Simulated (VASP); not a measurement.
## Core-hole spectrum of MnO2 (Pyrolusite)

Wanted: the near-edge structure of MnO2 (Pyrolusite). The cell has space group P4_2/mnm. The start is a cell from a database of measured crystal structures.

Program: VASP 6.6.1. Level of theory: PBE, spin-polarised from an antiferromagnetic start; plane waves and PAW (O, Mn_pv, O), in the first sound run; inputs show where later runs differ. Results are calculated unless marked as measured.

**1. Starting point**

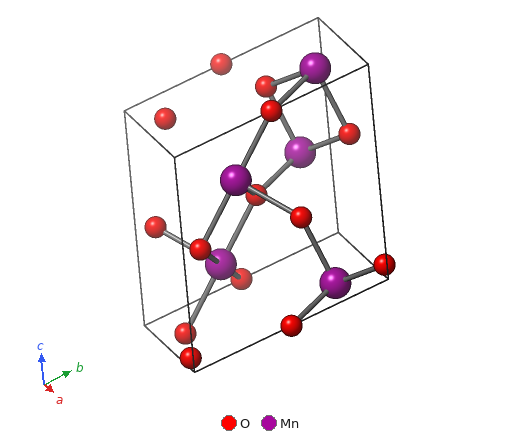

The cell as given, slightly off an axis (oxygen red, manganese purple). Bonds to atoms that aren't drawn are left out. Some periodic images of atoms are drawn too.

As a file:

```xyz
12
Lattice="4.3983 0.0000 2.8730 0.0000 4.3983 2.8730 -4.3983 0.0000 2.8730" Properties=species:S:1:pos:R:3 pbc="T T T"
O    -0.8570    0.8570    4.3095
Mn   -2.1991    2.1991    4.3095
Mn    2.1992    2.1991    4.3095
Mn    0.0000    0.0000    0.0000
Mn    0.0000    0.0000    2.8730
O    -0.8570    0.8570    1.4365
O    -1.3421    3.0562    2.8730
O    -1.3421    3.0562    5.7460
O     0.8570    3.5413    7.1825
O     0.8570    3.5413    4.3095
O    -3.0562    1.3421    2.8730
O     1.3421    1.3421    2.8730
```

**2. Supercell without a hole**

The cell without a hole gives, with ICORELEVEL = 1, the Kohn-Sham core levels of the initial state. It is a supercell, which puts a hole 5.3 Å from its nearest image.

INCAR

```
SYSTEM = MnO2
PREC = Accurate
ENCUT = 400
EDIFF = 1E-05
NELM = 100
ISMEAR = 0
SIGMA = 0.05
LREAL = .FALSE.
ALGO = Normal
GGA = PE
NBANDS = 68
ISPIN = 2
MAGMOM = 0 4 4 -4 -4 0 0 0 0 0 0 0
LASPH = .TRUE.
LMAXMIX = 4
LWAVE = .FALSE.
LCHARG = .FALSE.
KPAR = 2
NCORE = 4
ICORELEVEL = 1
```

POSCAR

```
MnO2
1.0
    4.3983000000      0.0000000000      2.8730000000
    0.0000000000      4.3983000000      2.8730000000
   -4.3983000000      0.0000000000      2.8730000000
O Mn O
1 4 7
Direct
    0.5551500000      0.1948500000      0.7500000000
    0.2500000000      0.5000000000      0.7500000000
    0.7500000000      0.5000000000      0.2500000000
    0.0000000000      0.0000000000      0.0000000000
    0.5000000000      0.0000000000      0.5000000000
    0.0551500000      0.1948500000      0.2500000000
    0.0000000000      0.6948500000      0.3051500000
    0.5000000000      0.6948500000      0.8051500000
    0.9448500000      0.8051500000      0.7500000000
    0.4448500000      0.8051500000      0.2500000000
    0.0000000000      0.3051500000      0.6948500000
    0.5000000000      0.3051500000      0.1948500000
```

KPOINTS

```
Automatic mesh
0
Gamma
3 3 3
0 0 0
```

Potentials, in the order of the species: O, Mn_pv and O (PBE family, release 64).

Run with:

```sh
> mpirun -np 8 vasp_std
```

The program printed:

```text
[banner, memory and clock lines left out]
running    8 mpi-ranks, on    1 nodes
 distrk:  each k-point on    4 cores,    2 groups
 distr:  one band on    4 cores,    1 groups

 POSCAR found type information on POSCAR O MnO
 POSCAR found :  3 types and      12 ions
 LDA part: xc-table for (Slater+PW92), standard interpolation
 POSCAR, INCAR and KPOINTS ok, starting setup
 FFT: planning ... GRIDC
 FFT: planning ... GRID_SOFT
 FFT: planning ... GRID
 WAVECAR not read
 entering main loop
       N       E                     dE             d eps       ncg     rms          rms(c)
DAV:   1     0.126264889744E+04    0.12626E+04   -0.45821E+04  2216   0.151E+03
DAV:   2     0.254026122989E+02   -0.12372E+04   -0.11167E+04  2324   0.483E+02
DAV:   3    -0.123080828842E+03   -0.14848E+03   -0.14348E+03  2260   0.183E+02
DAV:   4    -0.127459717442E+03   -0.43789E+01   -0.43559E+01  2336   0.324E+01
DAV:   5    -0.127512630119E+03   -0.52913E-01   -0.52871E-01  2372   0.381E+00    0.641E+01
DAV:   6    -0.115985760051E+03    0.11527E+02   -0.15092E+02  2668   0.103E+02    0.746E+01
DAV:   7    -0.100684221984E+03    0.15302E+02   -0.14646E+02  2248   0.110E+02    0.299E+01
DAV:   8    -0.973874257490E+02    0.32968E+01   -0.14795E+01  2324   0.234E+01    0.137E+01
DAV:   9    -0.959069041736E+02    0.14805E+01   -0.23023E+00  3000   0.145E+01    0.471E+00
DAV:  10    -0.959640651442E+02   -0.57161E-01   -0.64086E-01  2292   0.388E+00    0.287E+00
DAV:  11    -0.959552405772E+02    0.88246E-02   -0.60269E-02  2304   0.238E+00    0.140E+00
DAV:  12    -0.959511207154E+02    0.41199E-02   -0.21597E-02  2412   0.104E+00    0.737E-01
DAV:  13    -0.959496347618E+02    0.14860E-02   -0.44161E-03  2392   0.691E-01    0.477E-01
DAV:  14    -0.959489209381E+02    0.71382E-03   -0.11123E-03  2352   0.340E-01    0.221E-01
DAV:  15    -0.959486498299E+02    0.27111E-03   -0.89123E-04  2304   0.296E-01    0.116E-01
DAV:  16    -0.959486134519E+02    0.36378E-04   -0.33315E-04  2304   0.205E-01    0.446E-02
DAV:  17    -0.959486138547E+02   -0.40284E-06   -0.52336E-05  2136   0.538E-02
   1 F= -.95948614E+02 E0= -.95945801E+02  d E =-.562546E-02  mag=    -0.0000
```

Run time: 23 s. Hardware: 8 MPI ranks of Intel Xeon Platinum 8488C (Sapphire Rapids), shared host; peak memory 1.2 GiB.

The logs omit lines about the potential files and the build; timing stands in the text.

From OUTCAR (step 2):

```text
ion  position               nearest neighbor table
   1  0.555  0.195  0.750-   4 1.88   5 1.88   2 1.90
   2  0.250  0.500  0.750-   7 1.88  12 1.88  11 1.88   8 1.88   1 1.90   9 1.90   3 2.87   3 2.87

  LATTYP: Found a body centered tetragonal cell.
 ALAT       =     6.2201355114
 C/A-ratio  =     0.9237740865

 Subroutine GETGRP returns: Found  4 space group operations
 (whereof  2 operations were pure point group operations)

The static configuration has the point symmetry C_1h.
 The point group associated with its full space group is C_2v.

 Found      8 irreducible k-points:

   k-points           NKPTS =      8   k-points in BZ     NKDIM =      8   number of bands    NBANDS=     68

   dimension x,y,z NGX =    36 NGY =   36 NGZ =   36
   dimension x,y,z NGXF=    72 NGYF=   72 NGZF=   72

   ENCUT  =  400.0 eV  29.40 Ry    5.42 a.u.   8.57  8.57  8.57*2*pi/ulx,y,z

   NELECT =     100.0000    total number of electrons

 k-points in reciprocal lattice and weights: Automatic mesh
   0.00000000  0.00000000  0.00000000       0.037
   0.33333333  0.00000000  0.00000000       0.148
   0.00000000  0.00000000  0.33333333       0.148
   0.00000000  0.33333333  0.00000000       0.148
  -0.33333333  0.33333333 -0.00000000       0.296
   0.33333333  0.33333333  0.33333333       0.074
  -0.33333333  0.33333333  0.33333333       0.074
   0.33333333  0.33333333 -0.33333333       0.074

 the core state eigenenergies are
   1-  1s   -500.5815
   2-  1s  -6418.9253  2s   -734.0905  2p   -620.3029  3s    -75.0372
   3-  1s  -6418.9259  2s   -734.0909  2p   -620.3033  3s    -75.0373
   4-  1s  -6418.9273  2s   -734.0924  2p   -620.3048  3s    -75.0380
   5-  1s  -6418.9273  2s   -734.0924  2p   -620.3048  3s    -75.0380
   6-  1s   -500.5815
   7-  1s   -500.5812
   8-  1s   -500.5812
   9-  1s   -500.5814
  10-  1s   -500.5815
  11-  1s   -500.5812
  12-  1s   -500.5812

 E-fermi :   5.3493

 spin component 1
 k-point     1 :       0.0000    0.0000    0.0000
  band No.  band energies     occupation
    ...
     47       4.2976      1.00000
     48       4.6086      1.00000
     49       4.7414      1.00000
     50       4.9094      1.00000
     51       5.1664      1.00000
     52       5.7273      0.00000
     53       6.3207      0.00000
     54       6.5063      0.00000
     55       6.5226      0.00000
     56       6.8961      0.00000
    ...

 k-point     2 :       0.3333    0.0000    0.0000
  band No.  band energies     occupation
    ...
     46       3.8195      1.00000
     47       4.1563      1.00000
     48       4.4234      1.00000
     49       4.5221      1.00000
     50       4.6177      1.00000
     51       6.3556      0.00000
     52       6.4183      0.00000
     53       6.4200      0.00000
     54       6.6300      0.00000
     55       6.9495      0.00000
    ...

 k-point     3 :       0.0000    0.0000    0.3333
  band No.  band energies     occupation
    ...
     46       4.0017      1.00000
     47       4.3435      1.00000
     48       4.3904      1.00000
     49       4.9006      1.00000
     50       4.9841      1.00000
     51       5.4673      0.00042
     52       6.0242      0.00000
     53       6.3822      0.00000
     54       6.6195      0.00000
     55       6.7199      0.00000
    ...

 k-point     4 :       0.0000    0.3333    0.0000
  band No.  band energies     occupation
    ...
     46       3.9701      1.00000
     47       3.9721      1.00000
     48       4.1999      1.00000
     49       4.3232      1.00000
     50       4.8108      1.00000
     51       6.0796      0.00000
     52       6.2916      0.00000
     53       6.3027      0.00000
     54       6.6543      0.00000
     55       6.6739      0.00000
    ...

 k-point     5 :      -0.3333    0.3333   -0.0000
  band No.  band energies     occupation
    ...
     46       3.9991      1.00000
     47       4.0700      1.00000
     48       4.1913      1.00000
     49       4.7873      1.00000
     50       4.9836      1.00000
     51       6.1925      0.00000
     52       6.3457      0.00000
     53       6.4953      0.00000
     54       6.6099      0.00000
     55       6.7916      0.00000
    ...

 k-point     6 :       0.3333    0.3333    0.3333
  band No.  band energies     occupation
    ...
     46       3.5594      1.00000
     47       3.8661      1.00000
     48       4.4022      1.00000
     49       5.1470      1.00000
     50       5.3384      0.62131
     51       5.4932      0.00002
     52       5.9487      0.00000
     53       6.0925      0.00000
     54       6.8287      0.00000
     55       6.9784      0.00000
    ...

  Total       -2.9778223     -2.9778223     -3.5142434      0.0005869     -0.0000000      0.0000000
  in kB      -42.9214160    -42.9214160    -50.6532249      0.0084591     -0.0000000      0.0000000
  external PRESSURE =     -45.4986856 kB  Pullay stress =       0.0000000 kB

  energy-cutoff  :      400.00
  volume of cell :      111.16
      direct lattice vectors                 reciprocal lattice vectors
     4.398300000  0.000000000  2.873000000     0.113680286 -0.113680286  0.174034111
     0.000000000  4.398300000  2.873000000     0.000000000  0.227360571  0.000000000
    -4.398300000  0.000000000  2.873000000    -0.113680286 -0.113680286  0.174034111

 POSITION                                       TOTAL-FORCE (eV/Angst)
 -----------------------------------------------------------------------------------
     -0.85701      0.85701      4.30950        -0.134175      0.134175      0.000000
     -2.19915      2.19915      4.30950         0.000008     -0.000008     -0.000000
      2.19915      2.19915      4.30950        -0.000005      0.000005     -0.000000
      0.00000      0.00000      0.00000        -0.000003      0.000003      0.000044
      0.00000      0.00000      2.87300        -0.000003      0.000003     -0.000044
     -0.85701      0.85701      1.43650        -0.134315      0.134315     -0.000000
     -1.34214      3.05616      2.87300         0.134349      0.134349     -0.000085
     -1.34214      3.05616      5.74600         0.134349      0.134349      0.000085
      0.85701      3.54129      7.18250         0.134173     -0.134173     -0.000000
      0.85701      3.54129      4.30950         0.134318     -0.134318     -0.000000
     -3.05616      1.34214      2.87300        -0.134349     -0.134349     -0.000085
      1.34214      1.34214      2.87300        -0.134349     -0.134349      0.000085
 -----------------------------------------------------------------------------------
    total drift:                               -0.000007      0.000007     -0.000000

  FREE ENERGIE OF THE ION-ELECTRON SYSTEM (eV)
  ---------------------------------------------------
  free  energy   TOTEN  =       -95.9486138547 eV

  energy  without entropy=      -95.9429883971  energy(sigma->0) =      -95.94580113

[... 6 further parts left out ...]
```

The magnetic state follows from one typed start and may not be the lowest. The k-mesh is coarse for a metal. These are scalar-relativistic Kohn-Sham levels of the ground state, with no core hole, so they are not binding energies. Oxides and halides of Mn are often magnetic insulators, and a metal at this level, without U or exact exchange, may be an artefact.

This step gave:

| Property | Result |
| --- | --- |
| free energy (TOTEN) | -95.9486 eV |
| energy at zero smearing | -95.9458 eV |
| Fermi energy | 5.349 eV |
| pressure | -4.550 GPa |

The two shallowest core shells, for the first atom of each element alone. Core levels, by row:

```tsv
atom	shell	level below the Fermi level (eV)
O1	1s	505.9
Mn2	2p	625.7
Mn2	3s	80.39
```

[end of part 1 of 3]

[Lines on the potential files, build, host, timing and source positions are cut from VASP's logs without a mark.]

[Logs are printed without paths, hosts, clocks, repeated set-up lines and the standing remarks that a program may print on its own settings, such as how far it seeks lower states.]

[Hosts, paths, dates, database ids (printed as entryN), source tags and the programs' standing remarks are cut or masked in the printed files.]
